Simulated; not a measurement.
# O_i in NbPO₅ by LDA and PBEsol

An O interstitial, placed in a void with 4 neighbours (O_i) in NbPO₅ (P4/n), in a supercell of 56 atoms, run with LDA and with PBEsol, both on PBEsol geometries, the first with 1 × 1 × 1 k-points, the second with 2 × 2 × 2 k-points. Chemical potentials are those of the pure elements in each functional. For O this is the O-rich limit, where the defect costs the least; other conditions shift all charge states alike. Each panel has its own valence edge at zero. The table lists the levels that lie inside the gap in both.

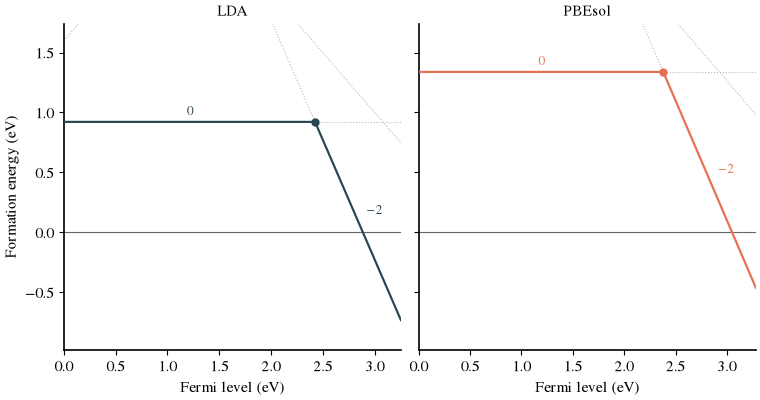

| level above the valence edge (eV) | LDA | PBEsol |
| --- | --- | --- |
| ε(0/−2) | 2.42 | 2.38 |
| gap | 3.25 | 3.28 |

The gap opens from 3.25 eV in LDA to 3.28 eV in PBEsol. Through the gap the lowest state goes 0 → −2 in both. ε(0/−2) moves down by 0.04 eV, counted from each one's valence edge. Under these conditions the neutral defect costs 0.92 eV in LDA and 1.34 eV in PBEsol. The k-points differ too, so differences of a tenth of an eV needn't come from the functional. Charge states from +1 to −2 were run. Only this site was run; in some charge states another one may be lower. Where a line runs below zero the crystal would take up the defect until the Fermi level has moved. Dotted lines continue the other charge states. The host's structure is taken as given; whether NbPO₅ has it at room conditions isn't tested.

Unless a measurement is named, the values are calculated.

Measured cost of this study's runs, whether or not they are used above, all on 4 threads of Arm Neoverse N1, shared host:

| run | level | formula | atoms | charge | k-mesh | cutoff | runs | wall time |
| --- | --- | --- | --- | --- | --- | --- | --- | --- |
| relaxation of atoms | PBEsol | Nb8P8O41 | 57 | -2 to 0 | 1×1×1 | 420 eV | 2 | 3.2 to 4.8 min each |
| relaxation of atoms | PBEsol, spin-polarised | Nb8P8O41 | 57 | -2 to +1 | 1×1×1 | 420 eV | 4 | 6.7 to 12 min each |
| relaxation of atoms | PBEsol | NbPO5 | 28 | 0 | 1×1×2 | 420 eV | 1 | 15 s |
| SCF and bands | PBEsol | NbPO5 | 14 | 0 | 5×5×7 | 420 eV | 2 | 2.4 min each |
| SCF, from a saved state | PBEsol | Nb8P8O41 | 57 | -2 to 0 | 2×2×2 | 420 eV | 6 | 88 s to 1.9 min each |
| SCF and fields at the nuclei, from a saved state | PBEsol, spin-polarised | Nb8P8O41 | 57 | -2 to +1 | 2×2×2 | 420 eV | 4 | 3.2 to 5.4 min each |
| SCF | PBEsol | NbPO5 | 28 | 0 | 2×2×4 | 420 eV | 1 | 20 s |
| place-levels (post-processing) | PBEsol | Nb8P8O41 | 57 | 0 | – | – | 1 | 1 s |
| SCF | LDA | Nb8P8O41 | 57 | -2 to 0 | 1×1×1 | 420 eV | 2 | 29 to 33 s each |
| SCF and fields at the nuclei | LDA, spin-polarised | Nb8P8O41 | 57 | -2 to +1 | 1×1×1 | 420 eV | 4 | 80 s to 2.1 min each |
| SCF | LDA | NbPO5 | 28 | 0 | 1×1×2 | 420 eV | 1 | 6.2 s |
| SCF and bands | LDA | NbPO5 | 14 | 0 | 5×5×7 | 420 eV | 1 | 2.4 min |
| place-levels (post-processing) | LDA | Nb8P8O41 | 57 | 0 | – | – | 1 | 0.54 s |

Each time is that of one step. Some steps read the files of earlier runs, which need not all be listed here.
